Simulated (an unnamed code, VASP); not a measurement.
# Cross-check of ZrC between VASP and the unnamed code

One calculation is typed for both programs; each brings its own data sets and cutoff. How far apart do they land? The cell is invented: Sites of the ZrTiC2 structure (space group 123) filled with other elements, volume scaled by an estimate. It may not be a known or stable phase.

Calculated with the unnamed code; plane waves, with VASP 6.6.1 beside it; relaxation of cell and atoms at PBE.

### 1. Starting point

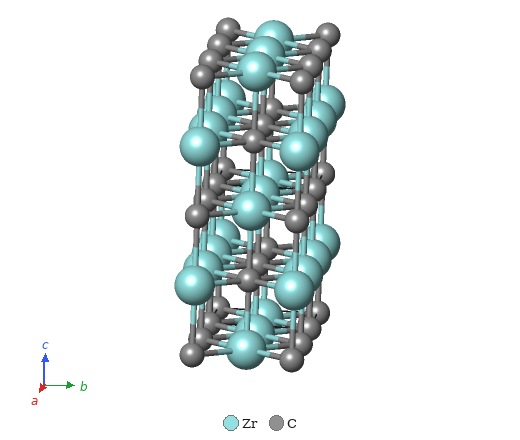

The starting structure, seen slightly off an axis (zirconium light teal, carbon grey). 3×1×2 cells are drawn. This picture shows the conventional cell, with its axes. Some periodic images of atoms are drawn too.

### 2. The unnamed code: relaxation of cell and atoms, PBE

The unnamed code runs on its default PAW (the set named soft_2) files.

The relaxed volume is the usual yardstick between codes: its relative difference is about their pressure difference at one cell divided by the bulk modulus.

input.yaml

```yaml
crystal:
  lattice:
    - [-1.67153, 1.67153, 2.351857]
    - [1.67153, -1.67153, 2.351857]
    - [1.67153, 1.67153, -2.351857]
  atoms:
    - { symbol: Zr, position: [0.5, 0.5, 0.0] }
    - { symbol: C, position: [0.0, 0.0, 0.0] }
hamiltonian:
  xc: pbe
  pseudopotentials: { kind: paw }
kpoints:
  mp_grid: { grid: [8, 8, 8] }
scf:
  occupations: { method: fermi_dirac, width: 0.05 }
relax:
  f_tol: 0.01
  max_steps: 60
  cell: { stress_tol: 0.05 }
output:
  forces: true
  stress: true
```

Launch:

```
$ dft run input.yaml --threads 4 --pin off --max-ram 9216MiB --backend cpu --events-out ev --progress --plain --runs-dir out
```

Numbers of over 12 decimals in the logs are rounded to 6 here.

Output:

```text
Engine: dft, aarch64-unknown-linux-gnu
Pseudopotentials: kind: paw
Pseudopotential: Zr, paw, valence charge 12, recommended cutoff 420 eV (normal), Zr.paw
Pseudopotential: C, paw, valence charge 4, recommended cutoff 420 eV (normal), C.paw
Functional definition: PBE
  parameter kappa = 0.804
  parameter beta = 0.066725
  exchange = pbe_x(kappa = kappa, mu = beta*pi^2/3)
  correlation = pbe_c(beta = beta)
Crystal: 2 atoms, lattice volume = 26.284 Å³
Basis set: ecut = 420 eV, 531 PW (Γ), exchange–correlation on 48×48×48 points (8 copies of the dense FFT grid, shifted against one another)
Bands: 12, of which v1, the nominal top of the filled ones, is band 8 counted from 1 (7 counted from 0)
Symmetry: 16 space group operations
Space group: I4/mmm (ITA 139), of the structure as read, at distance tolerance 3.0e-5 Å
k-points: 59 of 512
Non-local potential: Zr, projectors of the file, l = 0: 3, l = 1: 2, l = 2: 2, l = 3: 2
Non-local potential: C, projectors of the file, l = 0: 2, l = 1: 2, l = 2: 1
PAW form: soft (Blöchl's): semilocal exchange-correlation on the pseudo side does not see the compensation charge
PAW one-centre angular grid: Zr, 590 points (default); XC on 64 Gauss nodes
PAW one-centre angular grid: C, 110 points (default); XC on 64 Gauss nodes
Initial density: superposition of atomic densities (neutral atoms: chi_scale 0, normalization atom), corrected by the library's trained network
Initial wavefunctions: pseudopotential atomic-orbital guess
Functional: x = pbe(κ = 0.804, μ = 0.219515), c = pbe(β = 0.066725)
SCF iter   1: F=—  HF=-4436.493621 eV  |F-HF|=—  |Δ(HF+E_count)|=         —  Δρ=1.65e-3  dr2=7.63e-4  ethr=1.77e-3  ⟨swp⟩=5.0  Hψ=3549  notcnv=0
preconditioner: auto → none  [metal: Δε(μ)=0.037 eV  Ē_g=17.951 eV  σ=0.050 eV  W_gap=0.18  n_scr=8 (ndim 8)  ℏωp=27.1 eV  f_vac=0.000  D(μ)=0.37/eV (n_scr^D=0)  sad-step TF]
SCF iter   2: F=—  HF=-4436.493259 eV  |F-HF|=—  |Δ(HF+E_count)|=   3.62e-4  Δρ=9.63e-4  dr2=2.85e-4  ethr=4.77e-6  ⟨swp⟩=2.4  Hψ=1524  notcnv=0
SCF iter   3: F=—  HF=-4436.493229 eV  |F-HF|=—  |Δ(HF+E_count)|=   2.93e-5  Δρ=2.81e-4  dr2=1.80e-5  ethr=1.78e-6  ⟨swp⟩=2.0  Hψ=897  notcnv=0
SCF iter   4: F=—  HF=-4436.493225 eV  |F-HF|=—  |Δ(HF+E_count)|=   4.79e-6  Δρ=9.28e-5  dr2=1.94e-6  ethr=1.13e-7  ⟨swp⟩=2.3  Hψ=1156  notcnv=0
iter 5 did not close the SCF: its close was put off for the readings that it lacked (scf_convergence_deferred on its scf_iter line)
SCF iter   5: F=-4436.493224 eV  HF=-4436.493224 eV  |F-HF|=1.68e-9  |Δ(HF+E_count)|=   6.27e-7  Δρ=1.18e-5  dr2=1.91e-8  ethr=1.22e-8  ⟨swp⟩=2.0  Hψ=1172  notcnv=0
SCF iter   6: F=-4436.493224 eV  HF=-4436.493224 eV  |F-HF|=2.79e-9  |Δ(HF+E_count)|=   6.79e-9  Δρ=4.91e-6  dr2=3.84e-9  ethr=1.19e-10  ⟨swp⟩=2.0  Hψ=2178  notcnv=0
SCF 1 converged in 6 iterations: F = -4436.493224 eV  dr2 = 3.84e-9
  greatest PAW one-centre occupation: 0.995 electrons in one spin orbital (limit 2), on the Zr atom at site 0 (counted from 0), in its partial waves of l = 0
relax step   1: F+E_penalty+E_count = -4436.49322395 eV  Δ(F+E_penalty+E_count) = +0.000e0 eV  max|allowed force component| = 6.705e-30 eV/Å  Δτ_max = 0.0000 Å  P = -1.542 GPa  Ω = 26.284 Å³  (6 SCF iters, dr2 threshold 1.00e-7 eV, accepted)
[...]
relax step   2: F+E_penalty+E_count = -4436.49423743 eV  Δ(F+E_penalty+E_count) = -1.013e-3 eV  max|allowed force component| = 4.733e-30 eV/Å  Δτ_max = 0.0000 Å  P = +1.489 GPa  Ω = 25.930 Å³  energy of the carried Pulay correction = +4.411e-4 eV  (6 SCF iters, dr2 threshold 2.00e-7 eV, accepted)
[...]
relax step   3: F+E_penalty+E_count = -4436.49480561 eV  Δ(F+E_penalty+E_count) = -5.682e-4 eV  max|allowed force component| = 1.219e-28 eV/Å  Δτ_max = 0.0000 Å  P = +0.052 GPa  Ω = 26.094 Å³  energy of the carried Pulay correction = +2.360e-4 eV  (6 SCF iters, dr2 threshold 2.00e-7 eV, accepted)
[...]
relax step   4: F+E_penalty+E_count = -4436.49481385 eV  Δ(F+E_penalty+E_count) = -8.240e-6 eV  max|allowed force component| = 1.578e-30 eV/Å  Δτ_max = 0.0000 Å  P = -0.001 GPa  Ω = 26.101 Å³  energy of the carried Pulay correction = +2.286e-4 eV  (6 SCF iters, dr2 threshold 1.61e-7 eV, accepted)
[...]
relax step   5: F+E_penalty+E_count = -4436.49462155 eV  Δ(F+E_penalty+E_count) = +1.923e-4 eV  max|allowed force component| = 9.861e-32 eV/Å  Δτ_max = 0.0000 Å  P = -0.014 GPa  Ω = 26.101 Å³  stress off target by 1.86e-2 GPa  SCF on the basis re-selected at this cell (its energy is not comparable with the rows above)  (8 SCF iters)
basis re-selected at this cell: Δ(F+E_penalty+E_count) = +1.923e-4 eV, ΔP = -0.013 GPa vs the last step (what re-selecting the basis moved, of the pressure what is left beyond the Pulay correction that the steps carried, after the strain that the cell walked since its last selection, with what the two solves' SCF thresholds leave and, on support functions, any second-order correction that the steps lacked; it is no m [...]
SCF converged after 8 iterations
Free energy (F): -4436.494622 eV
Harris-Foulkes:  -4436.494622 eV  (|F-HF|=1.82e-12)
Internal energy: -4436.491747 eV  (E = F + TS)
E sigma→0 (E₀):  -4436.493184 eV
Entropy (-TS):   -0.002875 eV (-1.437 meV/atom)
Fermi energy:    14.731383 eV
--- Per-component energies (eV) ---
  E_band       = -50.233635
  E_kinetic    = 422.225090
  E_local      = -597.494008  (includes V_loc(G=0)·N_el)
  E_nonlocal   = 104.376381
  E_hartree    = 179.353617
  E_xc         = -211.335622
  E_vxc        = -252.646289  (∫ρ·V_xc dr)
  E_paw        = -3051.988624  (= ΣΔE_a)
  E_vpaw       = -85.402078  (= ΣTr[D̂ρ^β])
  E_aug_tail   = 0.000034  (compensation charges beyond the density's cutoff)
  E_ewald      = -1281.628615
  E_smearing   = -0.002875  (= −TS)
  E_closure    = -0.000000  (closes the sum)
  Σ components = -4436.494622   (vs F -4436.494622, Δ=0.00e0)
--- Forces (eV/Å), atoms counted from 1 ---
  atom   1  Zr     0.00000000     0.00000000     0.00000000
  atom   2  C      0.00000000     0.00000000    -0.00000000
  max |Σ_I F_I| component: 1.97e-31 eV/Å
--- Stress (GPa, compression-positive) ---
       -0.018578      -0.000000       0.000000
       -0.000000      -0.018578       0.000000
        0.000000       0.000000      -0.005587
  P = ⅓ Tr σ = -0.0142 GPa (-0.142 kbar)
--- Relaxed structure (4 steps of the walk, 4 accepted, 1 SCFs on fresh bases) ---
  F+E_penalty+E_count = -4436.49462155 eV   max|allowed force component| = 9.861e-32 eV/Å   (the final SCF, on the basis selected at the relaxed cell)
  cell:  # Å, volume = 26.1006 Å³
    - [-1.664807, 1.664807, 2.354302]
    - [1.664807, -1.664807, 2.354302]
    - [1.664807, 1.664807, -2.354302]
  atoms:
    - { symbol: Zr, position: [0.5, 0.5, 0] }
    - { symbol: C, position: [0, 0, 0] }
```

The job ended after 2 s (4 threads of Arm Neoverse V1, shared host; peak memory 0.32 GiB; 6.4 s of CPU time).

### 3. VASP: relaxation of cell and atoms, PBE

The same cell, functional, mesh and smearing now go to VASP, with its own data sets and cutoff.

Lines of VASP's logs that name or quote its potential files are left out.

INCAR

```
SYSTEM = ZrC
PREC = Accurate
ENCUT = 520
EDIFF = 1E-06
NELM = 100
ISMEAR = -1
SIGMA = 0.05
LREAL = .FALSE.
ALGO = Normal
GGA = PE
LORBIT = 11
LWAVE = .FALSE.
LCHARG = .FALSE.
KPAR = 4
IBRION = 2
NSW = 60
ISIF = 3
EDIFFG = -0.01
```

POSCAR

```
ZrC
1.0
   -1.6715300000      1.6715300000      2.3518570000
    1.6715300000     -1.6715300000      2.3518570000
    1.6715300000      1.6715300000     -2.3518570000
Zr C
1 1
Direct
    0.5000000000      0.5000000000      0.0000000000
    0.0000000000      0.0000000000      0.0000000000
```

KPOINTS

```
Automatic mesh
0
Gamma
8 8 8
0 0 0
```

PAW data sets: Zr_sv and C (PBE family, release 64).

Launch:

```
$ mpirun -np 4 vasp_std
```

Output:

```text
[banner, memory and clock lines left out]
running    4 mpi-ranks, on    1 nodes
 distrk:  each k-point on    1 cores,    4 groups
 distr:  one band on    1 cores,    1 groups

 POSCAR found type information on POSCAR ZrC
 POSCAR found :  2 types and       2 ions
 LDA part: xc-table for (Slater+PW92), standard interpolation
 POSCAR, INCAR and KPOINTS ok, starting setup
 FFT: planning ... GRIDC
 FFT: planning ... GRID_SOFT
 FFT: planning ... GRID
 WAVECAR not read
 entering main loop
       N       E                     dE             d eps       ncg     rms          rms(c)
DAV:   1     0.101931432163E+03    0.10193E+03   -0.89666E+03  1416   0.134E+03
DAV:   2    -0.155763271732E+02   -0.11751E+03   -0.11091E+03  1648   0.332E+02
DAV:   3    -0.226667778565E+02   -0.70905E+01   -0.70101E+01  2552   0.715E+01
DAV:   4    -0.229415727522E+02   -0.27479E+00   -0.27467E+00  1708   0.931E+00
DAV:   5    -0.229465826077E+02   -0.50099E-02   -0.50094E-02  2152   0.122E+00    0.199E+01
DAV:   6    -0.196093282082E+02    0.33373E+01   -0.16799E+01  1588   0.284E+01    0.777E+00
DAV:   7    -0.194717782568E+02    0.13755E+00   -0.80145E-01  1628   0.715E+00    0.567E+00
DAV:   8    -0.194641187195E+02    0.76595E-02   -0.15207E-01  1496   0.361E+00    0.144E+00
DAV:   9    -0.194593186486E+02    0.48001E-02   -0.35039E-02  1716   0.124E+00    0.478E-01
DAV:  10    -0.194597179045E+02   -0.39926E-03   -0.20837E-03  1736   0.579E-01    0.377E-01
DAV:  11    -0.194594483364E+02    0.26957E-03   -0.79260E-04  1576   0.212E-01    0.421E-02
DAV:  12    -0.194594452142E+02    0.31222E-05   -0.22606E-05  1856   0.468E-02    0.563E-03
DAV:  13    -0.194594450851E+02    0.12909E-06   -0.94347E-07   996   0.108E-02
   1 F= -.19459445E+02 E0= -.19458016E+02  d E =-.194594E+02
[...]
2 F= -.19458915E+02 E0= -.19457484E+02  d E =0.529887E-03
[...]
3 F= -.19460468E+02 E0= -.19459032E+02  d E =-.102305E-02
[...]
4 F= -.19460551E+02 E0= -.19459112E+02  d E =-.823942E-04
 trial-energy change:   -0.000082  1 .order   -0.000092   -0.000264    0.000080
 step:   0.6537(harm=  0.6830)  dis= 0.00000  next Energy=   -19.460561 (dE=-0.932E-04)
 bond charge predicted
       N       E                     dE             d eps       ncg     rms          rms(c)
DAV:   1    -0.194606302061E+02   -0.78983E-04   -0.28402E-03  1424   0.560E-01    0.580E-02
DAV:   2    -0.194605792396E+02    0.50967E-04   -0.81494E-05  1816   0.984E-02    0.239E-02
DAV:   3    -0.194605625135E+02    0.16726E-04   -0.36357E-05  1888   0.620E-02    0.799E-03
DAV:   4    -0.194605631088E+02   -0.59530E-06   -0.13919E-06  1312   0.109E-02
   5 F= -.19460563E+02 E0= -.19459124E+02  d E =-.949749E-04
 curvature:  -0.36 expect dE=-0.191E-06 dE for cont linesearch -0.171E-06
 trial: gam= 0.00000 g(F)=  0.408E-59 g(S)=  0.536E-06 ort =-0.123E-04 (trialstep = 0.843E+00)
 search vector abs. value=  0.536E-06
 reached required accuracy - stopping structural energy minimisation
```

Hardware: 4 MPI ranks of AMD EPYC 9R14 (Zen 4), shared host.

Parts of OUTCAR (step 3):

```text
ion  position               nearest neighbor table
   1  0.500  0.500  0.000-   2 2.35   2 2.35   2 2.36   2 2.36   2 2.36   2 2.36
   2  0.000  0.000  0.000-   1 2.35   1 2.35   1 2.36   1 2.36   1 2.36   1 2.36

  LATTYP: Found a body centered tetragonal cell.
 ALAT       =     3.3430600000
 C/A-ratio  =     1.4070085491

 Subroutine GETGRP returns: Found 16 space group operations
 (whereof 16 operations were pure point group operations)

The static configuration has the point symmetry D_4h.

 Found     59 irreducible k-points:

   k-points           NKPTS =     59   k-points in BZ     NKDIM =     59   number of bands    NBANDS=     12

   dimension x,y,z NGX =    28 NGY =   28 NGZ =   28
   dimension x,y,z NGXF=    56 NGYF=   56 NGZF=   56

   ENCUT  =  520.0 eV  38.22 Ry    6.18 a.u.   6.20  6.20  6.20*2*pi/ulx,y,z

   NELECT =      16.0000    total number of electrons

 k-points in reciprocal lattice and weights: Automatic mesh
   0.00000000  0.00000000  0.00000000       0.002
   0.12500000  0.00000000  0.00000000       0.016
   0.25000000  0.00000000  0.00000000       0.016
   0.37500000  0.00000000  0.00000000       0.016
   0.50000000  0.00000000  0.00000000       0.008
   0.12500000  0.12500000  0.00000000       0.016
   0.25000000  0.12500000  0.00000000       0.031
   0.37500000  0.12500000  0.00000000       0.031
   0.50000000  0.12500000  0.00000000       0.031
[...]
-0.37500000 -0.37500000  0.37500000       0.004
   0.50000000  0.50000000  0.50000000       0.002

 average (electrostatic) potential at core
       1 -73.3755       2 -44.1286

 E-fermi :   9.4954

 k-point     1 :       0.0000    0.0000    0.0000
  band No.  band energies     occupation
      1     -38.5900      2.00000
      2     -16.3048      2.00000
      3     -16.3046      2.00000
      4     -16.3046      2.00000
      5      -1.7425      2.00000
      6      10.4752      0.00000
      7      10.4754      0.00000
      8      10.4754      0.00000
      9      10.6310      0.00000
     10      10.6311      0.00000
    ...

 k-point     2 :       0.1250    0.0000    0.0000
  band No.  band energies     occupation
    ...
      4     -16.3160      2.00000
      5      -1.3986      2.00000
      6       8.7880      2.00000
      7       9.1597      1.99757
      8       9.1599      1.99756
      9      11.1294      0.00000
     10      11.1294      0.00000
     11      11.5881      0.00000
     12      13.8750      0.00000

 k-point     3 :       0.2500    0.0000    0.0000
  band No.  band energies     occupation
    ...
      4     -16.3436      2.00000
      5      -0.4961      2.00000
      6       6.8132      2.00000
      7       7.7950      2.00000
      8       7.7952      2.00000
      9      12.0892      0.00000
     10      12.0893      0.00000
     11      12.3114      0.00000
     12      16.2740      0.00000

  Total        0.0020085      0.0020085     -0.0037597      0.0000000     -0.0000000      0.0000000
  in kB        0.1231634      0.1231634     -0.2305480      0.0000000     -0.0000000      0.0000000
  external PRESSURE =       0.0052596 kB  Pullay stress =       0.0000000 kB

  energy-cutoff  :      520.00
  volume of cell :       26.13
      direct lattice vectors                 reciprocal lattice vectors
    -1.665344817  1.665344817  2.355222921     0.000000000  0.300238122  0.212294130
     1.665344817 -1.665344817  2.355222921     0.300238122  0.000000000  0.212294130
     1.665344817  1.665344817 -2.355222921     0.300238122  0.300238122  0.000000000

 POSITION                                       TOTAL-FORCE (eV/Angst)
 -----------------------------------------------------------------------------------
      0.00000      0.00000      2.35522         0.000000     -0.000000      0.000000
     -0.00000      0.00000      0.00000        -0.000000      0.000000     -0.000000
 -----------------------------------------------------------------------------------
    total drift:                                0.000000     -0.000000      0.000000

  FREE ENERGIE OF THE ION-ELECTRON SYSTEM (eV)
  ---------------------------------------------------
  free  energy   TOTEN  =       -19.4605631088 eV

  energy  without entropy=      -19.4576858290  energy(sigma->0) =      -19.45912447

 reached required accuracy - stopping structural energy minimisation

 total charge
# of ion       s       p       d       tot
------------------------------------------
    1        2.173   6.041   1.618   9.833
    2        0.885   1.472   0.000   2.357
--------------------------------------------------
tot          3.058   7.513   1.618  12.189

[... 3 further parts left out ...]
```

### 4. Differences

Known differences besides the PAW data sets themselves: both relaxations stop at a tolerance, which leaves soft axes loose, and VASP keeps its plane-wave basis; the cutoff is 420 eV in the unnamed code and 520 eV in VASP; VASP leaves aspherical gradient terms in its spheres out (LASPH is not set), the unnamed code keeps them; the unnamed code adds a Pulay correction to the stress that steers its cell, VASP none. Total energies have different zeros and are not compared.

Both answers:

| quantity | unnamed code | VASP | difference |
| --- | --- | --- | --- |
| volume (Å³) | 26.10 | 26.13 | -0.10 % |
| edge a after relaxation, in the typed setting (Å) | 3.329 | 3.331 | -0.04 % |

The walks stopped with -0.01 GPa left in the unnamed code and 0.00 GPa in VASP; each walk ends within a tolerance, so the volume difference is uncertain by about these residues over the bulk modulus, most in soft cells.

### 5. Outcome

```
difference in volume (relaxation of cell and atoms, PBE) : -0.10 %
```

The difference in volume is -0.10 % (relaxation of cell and atoms, PBE), within the 1.2 % picked in this series as the mark of a large difference, as far as the stopping tolerances let one tell. Differences of this kind measure data sets and numerical settings, not the functional's error against experiment.

[Lines on the potential files, build, host, timing and source positions are cut from VASP's logs without a mark.]

[Logs are printed without paths, hosts, clocks, repeated set-up lines and the standing remarks that a program may print on its own settings, such as how far it seeks lower states.]

[Hosts, paths, dates, database ids (printed as entryN), source tags and the programs' standing remarks are cut or masked in the printed files.]
